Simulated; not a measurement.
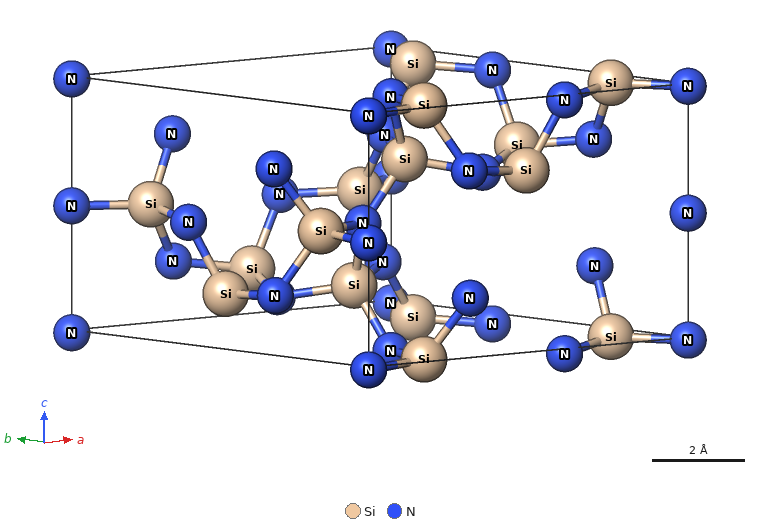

The starting structure (ball-and-stick view of the cell of the calculation, seen at an oblique angle). Near neighbours in the crystal (not all of them lie inside the picture): Si has 4 N at 1.72 to 1.75 Å; N has 3 Si at 1.72 to 1.75 Å.

## Si3N4: geometry relaxation (part 1 of 2)

System: Si3N4 (28 atoms in the cell).
Method: DFT, PBE, plane-wave PAW, default files, scalar-relativistic, no spin polarisation.

The structure derives from a Materials Project entry. It belongs to a series of runs on one base structure; here: ions relaxed at fixed cell.

### The input
```yaml
crystal:
  lattice:
    - [7.7522441986, 0.0, 0.0]
    - [-3.8761220993, 6.7136404124, 0.0]
    - [0.0, 0.0, 5.6188519591]
  atoms:
    - { symbol: Si, position: [0.08183856, 0.56959356, 0.19639718] }
    - { symbol: Si, position: [0.487755, 0.91816144, 0.19639718] }
    - { symbol: Si, position: [0.91376937, 0.16718716, 0.98847927] }
    - { symbol: Si, position: [0.56959356, 0.08183856, 0.69639718] }
    - { symbol: Si, position: [0.08623063, 0.25341779, 0.48847927] }
    - { symbol: Si, position: [0.16718716, 0.91376937, 0.48847927] }
    - { symbol: Si, position: [0.43040644, 0.512245, 0.19639718] }
    - { symbol: Si, position: [0.74658221, 0.83281284, 0.48847927] }
    - { symbol: Si, position: [0.91816144, 0.487755, 0.69639718] }
    - { symbol: Si, position: [0.512245, 0.43040644, 0.69639718] }
    - { symbol: Si, position: [0.83281284, 0.74658221, 0.98847927] }
    - { symbol: Si, position: [0.25341779, 0.08623063, 0.98847927] }
    - { symbol: "N", position: [0.34445222, 0.39000089, 0.46906888] }
    - { symbol: "N", position: [0.04554867, 0.65554778, 0.46906888] }
    - { symbol: "N", position: [0.39000089, 0.34445222, 0.96906888] }
    - { symbol: "N", position: [0.60999911, 0.95445133, 0.46906888] }
    - { symbol: "N", position: [0.0, 0.0, 0.98900807] }
    - { symbol: "N", position: [0.99637858, 0.31473305, 0.73484545] }
    - { symbol: "N", position: [0.0, 0.0, 0.48900807] }
    - { symbol: "N", position: [0.6666666667, 0.3333333333, 0.64074727] }
    - { symbol: "N", position: [0.68164553, 0.68526695, 0.23484545] }
    - { symbol: "N", position: [0.65554778, 0.04554867, 0.96906888] }
    - { symbol: "N", position: [0.95445133, 0.60999911, 0.96906888] }
    - { symbol: "N", position: [0.3333333333, 0.6666666667, 0.14074727] }
    - { symbol: "N", position: [0.00362142, 0.31835447, 0.23484545] }
    - { symbol: "N", position: [0.31835447, 0.00362142, 0.73484545] }
    - { symbol: "N", position: [0.68526695, 0.68164553, 0.73484545] }
    - { symbol: "N", position: [0.31473305, 0.99637858, 0.23484545] }
kpoints:
  mp_grid: { grid: [4, 4, 5] }
scf:
  occupations: { method: fermi_dirac, width: 0.01 }
hamiltonian:
  xc: pbe
  pseudopotentials: { kind: paw }
output:
  forces: true
  stress: true
  populations: true
  efg:
    quadrupole_moments_barn: { "N": 0.02044 }
    contact_densities: true
relax:
  f_tol: 0.02
  max_steps: 60
```

Hardware: 4 threads of Arm Neoverse N1, 54 GiB of memory available, shared host.

Launch command:
```bash
dft run input.yaml --threads 4 --pin off --max-ram 8192MiB --backend cpu --events-out ev --progress --plain --runs-dir out
```

### What the program printed
```
Warning: output.stress: scf.convergence.dr2_threshold = 1e-7 eV (the SCF's general default) is looser than the 2.8e-9 eV advised for a printed stress (1e-10 eV for each atom of the cell: 28). What an SCF threshold leaves in a stress goes as its square root, and in the free energy as the threshold itself, and one threshold admits the most on a small cell: of the crystals measured, under no hybrid functional and no lock of the moments, on runs that ended without the residual-converged pass, on stresses that held no estimate of that error, the worst erred by over 100 MPa in a component at 1e-7 eV an atom and by under 5 at 1e-10. Every solve of this run answers to scf.convergence.dr2_threshold, and the tensor of one is reported: a single SCF on the reported geometry and on this run's grids (its basis.xc_grid and basis.ecutrho_ratio typed), with scf.convergence.dr2_threshold at 2.8e-9 eV or tighter, prints it and tightens no other solve. Else set scf.convergence.dr2_threshold to 2.8e-9 eV or tighter. The threshold is an SCF's pass mark: one that does not reach it within its budget of iterations ends unconverged, or closes short of it on a stop that the run arms, and scf.convergence.dr2_threshold's page says what that costs each kind of run
Engine: dft, aarch64-unknown-linux-gnu
Pseudopotentials: kind: paw
Pseudopotential: Si, paw, valence charge 4, recommended cutoff 420 eV (normal), Si.paw
Pseudopotential: N, paw, valence charge 5, recommended cutoff 420 eV (normal), N.paw
Functional definition: PBE
  parameter kappa = 0.804
  parameter beta = 0.06672455060314922
  exchange = pbe_x(kappa = kappa, mu = beta*pi^2/3)
  correlation = pbe_c(beta = beta)
Crystal: 28 atoms, lattice volume = 292.438 Å³
Basis set: ecut = 420 eV, 5689 PW (Γ), exchange–correlation on 108×108×80 points (8 copies of the dense FFT grid, shifted against one another)
Bands: 92, of which v1, the nominal top of the filled ones, is band 64 counted from 1 (63 counted from 0)
Symmetry: 6 space group operations
Space group: P31c (ITA 159), of the structure as read, at distance tolerance 6.6e-5 Å
k-points: 14 of 80 (time reversal used)
Non-local potential: Si, projectors of the file, l = 0: 2, l = 1: 2, l = 2: 2
Non-local potential: N, projectors of the file, l = 0: 2, l = 1: 2, l = 2: 1
PAW form: soft (Blöchl's): semilocal exchange-correlation on the pseudo side does not see the compensation charge
PAW one-centre angular grid: Si, 110 points (default); XC on 64 Gauss nodes
PAW one-centre angular grid: N, 110 points (default); XC on 64 Gauss nodes
Initial density: superposition of atomic densities (neutral atoms: chi_scale 0, normalization atom), corrected by the library's trained network
Initial wavefunctions: pseudopotential atomic-orbital guess
Functional: x = pbe(κ = 0.804, μ = 0.2195149727645171), c = pbe(β = 0.06672455060314922)
SCF iter   1: F=—  HF=-13803.496066 eV  |F-HF|=—  |Δ(HF+E_count)|=         —  Δρ=2.08e-3  dr2=1.35e-2  ethr=1.77e-3  ⟨swp⟩=6.7  Hψ=6390  notcnv=0  defer=104
preconditioner: auto → Resta (q_TF=auto, 2.377 Å⁻¹)  ε∞=3.9  [insulator: Δε(μ)=4.744 eV  Ē_g=14.356 eV  σ=0.010 eV  W_gap=1.00  n_scr=58 (ndim 8)  ℏωp=24.6 eV  f_vac=0.029  D(μ)=0.00/eV (n_scr^D=0)  ε∞_Penn≈3.9]
SCF iter   2: F=—  HF=-13803.498576 eV  |F-HF|=—  |Δ(HF+E_count)|=   2.51e-3  Δρ=1.18e-3  dr2=3.82e-3  ethr=1.05e-5  ⟨swp⟩=3.0  Hψ=2452  notcnv=0  defer=307
SCF iter   3: F=—  HF=-13803.499372 eV  |F-HF|=—  |Δ(HF+E_count)|=   7.96e-4  Δρ=3.75e-4  dr2=5.77e-4  ethr=2.98e-6  ⟨swp⟩=2.4  Hψ=1732  notcnv=0  defer=307
SCF iter   4: F=—  HF=-13803.499338 eV  |F-HF|=—  |Δ(HF+E_count)|=   3.39e-5  Δρ=1.16e-4  dr2=4.77e-5  ethr=4.51e-7  ⟨swp⟩=2.0  Hψ=1721  notcnv=0  defer=307
iter 5 did not close the SCF: its close was put off for the readings that it lacked (scf_convergence_deferred on its scf_iter line)
SCF iter   5: F=-13803.499366 eV  HF=-13803.499359 eV  |F-HF|=6.85e-6  |Δ(HF+E_count)|=   2.14e-5  Δρ=3.71e-5  dr2=7.49e-6  ethr=3.73e-8  ⟨swp⟩=2.4  Hψ=1842  notcnv=0  defer=307
SCF iter   6: F=-13803.499368 eV  HF=-13803.499367 eV  |F-HF|=4.58e-7  |Δ(HF+E_count)|=   7.91e-6  Δρ=1.76e-5  dr2=1.04e-6  ethr=5.85e-9  ⟨swp⟩=2.1  Hψ=4032  notcnv=0
SCF 1 converged in 6 iterations: F = -13803.499368 eV  dr2 = 1.04e-6
  greatest PAW one-centre occupation: 0.794 electrons in one spin orbital (limit 2), on the N atom at site 23 (counted from 0), in its partial waves of l = 0
relax step   1: F+E_penalty+E_count = -13803.49936777 eV  Δ(F+E_penalty+E_count) = +0.000e0 eV  max|allowed force component| = 1.424e-1 eV/Å  Δτ_max = 0.0000 Å  (6 SCF iters, dr2 threshold 1.00e-5 eV, accepted)
Initial density: handed on by an earlier stage of this run
Initial wavefunctions: those handed on with the density
iter 1 solved again at ethr=1.90e-6 eV; its pass at ethr=3.10e-3 eV (dr2=2.44e-3 eV) is discarded
SCF iter   1: F=—  HF=-13803.506686 eV  |F-HF|=—  |Δ(HF+E_count)|=         —  Δρ=1.00e-3  dr2=2.77e-3  ethr=1.90e-6  ⟨swp⟩=3.1  Hψ=3970  notcnv=0  defer=306
preconditioner: auto → Resta (q_TF=auto, 2.377 Å⁻¹)  ε∞=3.9  [insulator: Δε(μ)=4.711 eV  Ē_g=14.354 eV  σ=0.010 eV  W_gap=1.00  n_scr=58 (ndim 8)  ℏωp=24.6 eV  f_vac=0.029  D(μ)=0.00/eV (n_scr^D=0)  ε∞_Penn≈3.9]
SCF iter   2: F=—  HF=-13803.505945 eV  |F-HF|=—  |Δ(HF+E_count)|=   7.41e-4  Δρ=5.14e-4  dr2=7.13e-4  ethr=1.90e-6  ⟨swp⟩=2.9  Hψ=1795  notcnv=0  defer=306
SCF iter   3: F=—  HF=-13803.505689 eV  |F-HF|=—  |Δ(HF+E_count)|=   2.56e-4  Δρ=9.13e-5  dr2=1.88e-5  ethr=5.57e-7  ⟨swp⟩=2.0  Hψ=1665  notcnv=0  defer=306
SCF iter   4: F=—  HF=-13803.505688 eV  |F-HF|=—  |Δ(HF+E_count)|=   1.82e-6  Δρ=3.25e-5  dr2=2.85e-6  ethr=1.47e-8  ⟨swp⟩=2.0  Hψ=1876  notcnv=0  defer=306
SCF iter   5: F=-13803.505688 eV  HF=-13803.505687 eV  |F-HF|=7.50e-8  |Δ(HF+E_count)|=   5.21e-8  Δρ=7.88e-6  dr2=1.60e-7  ethr=9.91e-10  ⟨swp⟩=4.4  Hψ=3953  notcnv=0
SCF 2 converged in 5 iterations: F = -13803.505688 eV  dr2 = 1.60e-7
relax step   2: F+E_penalty+E_count = -13803.50568755 eV  Δ(F+E_penalty+E_count) = -6.320e-3 eV  max|allowed force component| = 8.182e-2 eV/Å  Δτ_max = 0.0103 Å  (5 SCF iters, dr2 threshold 1.27e-6 eV, accepted)
SCF iter   1: F=—  HF=-13803.509560 eV  |F-HF|=—  |Δ(HF+E_count)|=         —  Δρ=1.20e-3  dr2=3.92e-3  ethr=3.06e-5  ⟨swp⟩=3.2  Hψ=2685  notcnv=0  defer=302
preconditioner: auto → Resta (q_TF=auto, 2.377 Å⁻¹)  ε∞=3.9  [insulator: Δε(μ)=4.697 eV  Ē_g=14.349 eV  σ=0.010 eV  W_gap=1.00  n_scr=58 (ndim 8)  ℏωp=24.6 eV  f_vac=0.029  D(μ)=0.00/eV (n_scr^D=0)  ε∞_Penn≈3.9]
SCF iter   2: F=—  HF=-13803.508493 eV  |F-HF|=—  |Δ(HF+E_count)|=   1.07e-3  Δρ=6.23e-4  dr2=1.03e-3  ethr=3.06e-6  ⟨swp⟩=1.2  Hψ=1487  notcnv=0  defer=302
SCF iter   3: F=—  HF=-13803.508158 eV  |F-HF|=—  |Δ(HF+E_count)|=   3.34e-4  Δρ=1.65e-4  dr2=6.54e-5  ethr=8.08e-7  ⟨swp⟩=2.0  Hψ=1685  notcnv=0  defer=302
SCF iter   4: F=—  HF=-13803.508117 eV  |F-HF|=—  |Δ(HF+E_count)|=   4.09e-5  Δρ=5.08e-5  dr2=5.36e-6  ethr=5.11e-8  ⟨swp⟩=2.0  Hψ=1815  notcnv=0  defer=302
SCF iter   5: F=—  HF=-13803.508118 eV  |F-HF|=—  |Δ(HF+E_count)|=   8.92e-7  Δρ=1.38e-5  dr2=5.00e-7  ethr=4.18e-9  ⟨swp⟩=2.6  Hψ=1931  notcnv=0  defer=302
SCF iter   6: F=-13803.508118 eV  HF=-13803.508118 eV  |F-HF|=3.01e-8  |Δ(HF+E_count)|=   8.03e-8  Δρ=5.33e-6  dr2=8.65e-8  ethr=3.27e-10  ⟨swp⟩=4.0  Hψ=3962  notcnv=0
SCF 3 converged in 6 iterations: F = -13803.508118 eV  dr2 = 8.65e-8
relax step   3: F+E_penalty+E_count = -13803.50811824 eV  Δ(F+E_penalty+E_count) = -2.431e-3 eV  max|allowed force component| = 8.905e-3 eV/Å  Δτ_max = 0.0123 Å  (6 SCF iters, dr2 threshold 4.18e-7 eV, accepted)
iter 1 solved again at ethr=6.93e-11 eV; its pass at ethr=3.10e-3 eV (dr2=8.87e-8 eV) is discarded
SCF iter   1: F=—  HF=-13803.508020 eV  |F-HF|=—  |Δ(HF+E_count)|=         —  Δρ=5.73e-6  dr2=8.93e-8  ethr=6.93e-11  ⟨swp⟩=2.1  Hψ=3774  notcnv=0  defer=302
preconditioner: auto → Resta (q_TF=auto, 2.377 Å⁻¹)  ε∞=3.9  [insulator: Δε(μ)=4.700 eV  Ē_g=14.351 eV  σ=0.010 eV  W_gap=1.00  n_scr=58 (ndim 8)  ℏωp=24.6 eV  f_vac=0.029  D(μ)=0.00/eV (n_scr^D=0)  ε∞_Penn≈3.9]
SCF iter   2: F=-13803.508118 eV  HF=-13803.508118 eV  |F-HF|=3.33e-8  |Δ(HF+E_count)|=   9.78e-5  Δρ=2.96e-6  dr2=2.93e-8  ethr=6.93e-11  ⟨swp⟩=5.0  Hψ=4448  notcnv=0
SCF 4 converged in 2 iterations: F = -13803.508118 eV  dr2 = 2.93e-8
  greatest PAW one-centre occupation: 0.794 electrons in one spin orbital (limit 2), on the N atom at site 19 (counted from 0), in its partial waves of l = 0
relax step   4: F+E_penalty+E_count = -13803.50811827 eV  Δ(F+E_penalty+E_count) = -2.562e-8 eV  max|allowed force component| = 8.880e-3 eV/Å  Δτ_max = 0.0000 Å  (2 SCF iters, accepted)
```

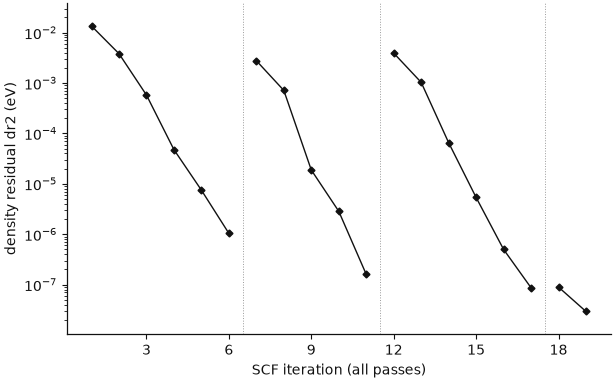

Convergence of the self-consistent field: density residual dr2 against the SCF iteration. The dotted lines part the SCF passes of the relaxation: geometry steps, rejected trials and re-solves on a re-selected basis. The passes take 6, 5, 6 and 2 iterations.

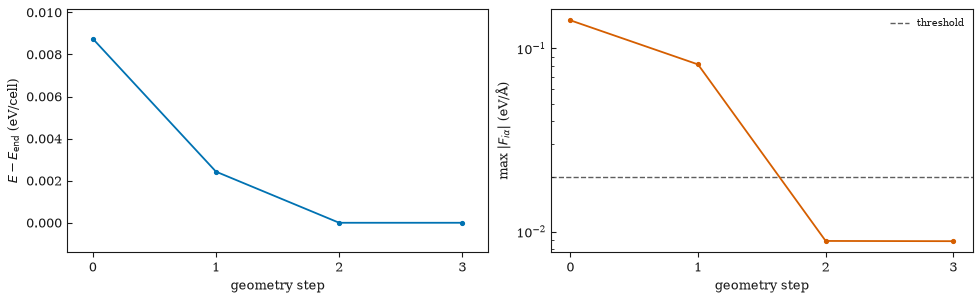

Progress of the relaxation, step by step (the first geometry is step 0 here and step 1 in the log).

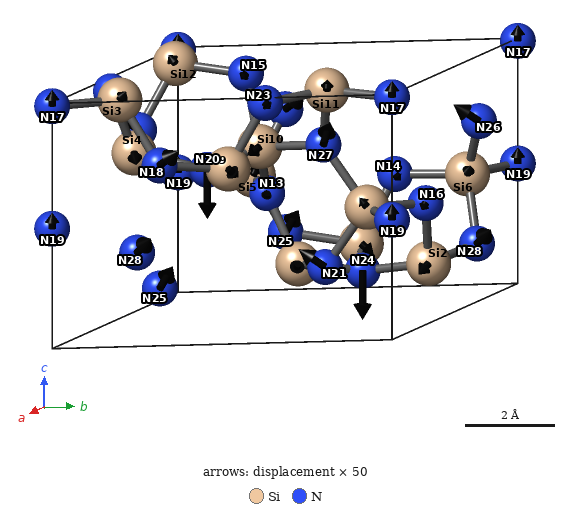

The starting structure with the displacements as black arrows, magnified 50 times (ball-and-stick view of the cell of the calculation, seen slightly off an axis). The largest moves, 0.023 Å, are those of N20 and N24. Largest moves by element: N 0.023 Å, Si 0.008 Å. The cell stays as it was. The space group stays P31c (No. 159). The energy falls by 8.7 meV per cell of the calculation in 3 geometry steps. Largest force component: 0.14 eV/Å at the start, 0.0089 eV/Å at the end. (Atoms are counted from 1 in the order of the input.)

```
NSCF: frozen V_eff on 14 k-points
the band table was solved once a step of the walk had ended and its energy, with any forces and stress, was formed, with the checks that follow a solve (7927 applications of the Hamiltonian). They found nothing against the state; the energy, forces and stress were not computed again (output.eigenvalues in the input reference)
SCF converged after 2 iterations
Free energy (F): -13803.508118 eV
Harris-Foulkes:  -13803.508118 eV  (|F-HF|=3.33e-8)
Internal energy: -13803.508118 eV  (E = F + TS)
E sigma→0 (E₀):  -13803.508118 eV
Fermi energy:    10.366701 eV
--- Per-component energies (eV) ---
  E_band       = 115.207685
  E_kinetic    = 2707.785907
  E_local      = -4281.818741  (includes V_loc(G=0)·N_el)
  E_nonlocal   = 1020.820364
  E_hartree    = 1421.724627
  E_xc         = -1655.834307
  E_vxc        = -1826.569246  (∫ρ·V_xc dr)
  E_paw        = -8201.218758  (= ΣΔE_a)
  E_vpaw       = -348.466077  (= ΣTr[D̂ρ^β])
  E_aug_tail   = 0.001671  (compensation charges beyond the density's cutoff)
  E_ewald      = -4814.968881
  E_smearing   = -0.000000  (= −TS)
  E_closure    = -0.000000  (closes the sum)
  Σ components = -13803.508118   (vs F -13803.508118, Δ=0.00e0)
--- Forces (eV/Å), atoms counted from 1 ---
  atom   1  Si     0.00887957    -0.00198110     0.00127375
  atom   2  Si    -0.00615547    -0.00669939     0.00127375
  atom   3  Si    -0.00055829     0.00660536    -0.00013055
  atom   4  Si    -0.00615547     0.00669939     0.00127375
  atom   5  Si    -0.00544126     0.00378617    -0.00013055
  atom   6  Si     0.00599955     0.00281919    -0.00013055
  atom   7  Si    -0.00272411     0.00868048     0.00127375
  atom   8  Si    -0.00055829    -0.00660536    -0.00013055
  atom   9  Si    -0.00272411    -0.00868048     0.00127375
  atom  10  Si     0.00887957     0.00198110     0.00127375
  atom  11  Si    -0.00544126    -0.00378617    -0.00013055
  atom  12  Si     0.00599955    -0.00281919    -0.00013055
  atom  13  N      0.00197030    -0.00009544    -0.00057930
  atom  14  N     -0.00106780    -0.00165861    -0.00057930
  atom  15  N     -0.00106780     0.00165861    -0.00057930
  atom  16  N     -0.00090250     0.00175404    -0.00057930
  atom  17  N     -0.00000000     0.00000000    -0.00031874
  atom  18  N     -0.00058200    -0.00007495    -0.00097583
  atom  19  N      0.00000000    -0.00000000    -0.00031874
  atom  20  N      0.00000000     0.00000000     0.00153660
  atom  21  N     -0.00058200     0.00007495    -0.00097583
  atom  22  N     -0.00090250    -0.00175404    -0.00057930
  atom  23  N      0.00197030     0.00009544    -0.00057930
  atom  24  N      0.00000000    -0.00000000     0.00153660
  atom  25  N      0.00035591     0.00046655    -0.00097583
  atom  26  N      0.00022609     0.00054151    -0.00097583
  atom  27  N      0.00035591    -0.00046655    -0.00097583
  atom  28  N      0.00022609    -0.00054151    -0.00097583
  max |Σ_I F_I| component: 3.59e-5 eV/Å
--- Stress (GPa, compression-positive) ---
        5.217351      -0.000000      -0.000000
        0.000000       5.217351      -0.000000
       -0.000000      -0.000000       5.390039
  P = ⅓ Tr σ = 5.2749 GPa (52.749 kbar)
--- PAW observables at the nuclei: V_zz in 10²¹ V/m², potentials from the cell's mean, atoms counted from 1 ---
  atom   1  Si V_zz =    +1.565670   η = 0.9532   by run symmetry: allowed
            electrostatic potential = -1359.828898 V   contact ρ = 12804.439034 e/Å³
  atom   2  Si V_zz =    +1.565670   η = 0.9532   by run symmetry: allowed
            electrostatic potential = -1359.828898 V   contact ρ = 12804.439035 e/Å³
  atom   3  Si V_zz =    +0.881792   η = 0.7176   by run symmetry: allowed
            electrostatic potential = -1359.805339 V   contact ρ = 12804.215387 e/Å³
  atom   4  Si V_zz =    +1.565670   η = 0.9532   by run symmetry: allowed
            electrostatic potential = -1359.828898 V   contact ρ = 12804.439035 e/Å³
  atom   5  Si V_zz =    +0.881792   η = 0.7176   by run symmetry: allowed
            electrostatic potential = -1359.805339 V   contact ρ = 12804.215396 e/Å³
  atom   6  Si V_zz =    +0.881792   η = 0.7176   by run symmetry: allowed
            electrostatic potential = -1359.805339 V   contact ρ = 12804.215388 e/Å³
  atom   7  Si V_zz =    +1.565670   η = 0.9532   by run symmetry: allowed
            electrostatic potential = -1359.828898 V   contact ρ = 12804.439038 e/Å³
  atom   8  Si V_zz =    +0.881792   η = 0.7176   by run symmetry: allowed
            electrostatic potential = -1359.805339 V   contact ρ = 12804.215387 e/Å³
  atom   9  Si V_zz =    +1.565670   η = 0.9532   by run symmetry: allowed
            electrostatic potential = -1359.828898 V   contact ρ = 12804.439038 e/Å³
  atom  10  Si V_zz =    +1.565670   η = 0.9532   by run symmetry: allowed
            electrostatic potential = -1359.828898 V   contact ρ = 12804.439034 e/Å³
  atom  11  Si V_zz =    +0.881792   η = 0.7176   by run symmetry: allowed
            electrostatic potential = -1359.805339 V   contact ρ = 12804.215396 e/Å³
  atom  12  Si V_zz =    +0.881792   η = 0.7176   by run symmetry: allowed
            electrostatic potential = -1359.805339 V   contact ρ = 12804.215388 e/Å³
  atom  13  N  V_zz =    -4.518523   η = 0.1225   by run symmetry: allowed   C_q = -2.2332 MHz
            electrostatic potential = -515.921356 V   contact ρ = 1411.852999 e/Å³
  atom  14  N  V_zz =    -4.518523   η = 0.1225   by run symmetry: allowed   C_q = -2.2332 MHz
            electrostatic potential = -515.921356 V   contact ρ = 1411.852999 e/Å³
  atom  15  N  V_zz =    -4.518523   η = 0.1225   by run symmetry: allowed   C_q = -2.2332 MHz
            electrostatic potential = -515.921356 V   contact ρ = 1411.852999 e/Å³
  atom  16  N  V_zz =    -4.518523   η = 0.1225   by run symmetry: allowed   C_q = -2.2332 MHz
            electrostatic potential = -515.921356 V   contact ρ = 1411.852999 e/Å³
  atom  17  N  V_zz =    -5.479940   η = 0.0000   by run symmetry: allowed   C_q = -2.7084 MHz
            electrostatic potential = -516.027572 V   contact ρ = 1411.696845 e/Å³
  atom  18  N  V_zz =    -4.364106   η = 0.1124   by run symmetry: allowed   C_q = -2.1569 MHz
            electrostatic potential = -516.028589 V   contact ρ = 1411.864710 e/Å³
  atom  19  N  V_zz =    -5.479940   η = 0.0000   by run symmetry: allowed   C_q = -2.7084 MHz
            electrostatic potential = -516.027572 V   contact ρ = 1411.696845 e/Å³
  atom  20  N  V_zz =    -3.782764   η = 0.0000   by run symmetry: allowed   C_q = -1.8696 MHz
            electrostatic potential = -516.414688 V   contact ρ = 1412.283171 e/Å³
  atom  21  N  V_zz =    -4.364106   η = 0.1124   by run symmetry: allowed   C_q = -2.1569 MHz
            electrostatic potential = -516.028589 V   contact ρ = 1411.864710 e/Å³
  atom  22  N  V_zz =    -4.518523   η = 0.1225   by run symmetry: allowed   C_q = -2.2332 MHz
            electrostatic potential = -515.921356 V   contact ρ = 1411.852999 e/Å³
  atom  23  N  V_zz =    -4.518523   η = 0.1225   by run symmetry: allowed   C_q = -2.2332 MHz
            electrostatic potential = -515.921356 V   contact ρ = 1411.852999 e/Å³
```

Timing: the run behind this (28 atoms in its input) took 59 s (wall time) on 4 threads of Arm Neoverse N1. The machine was shared with other jobs. The program was a development build.
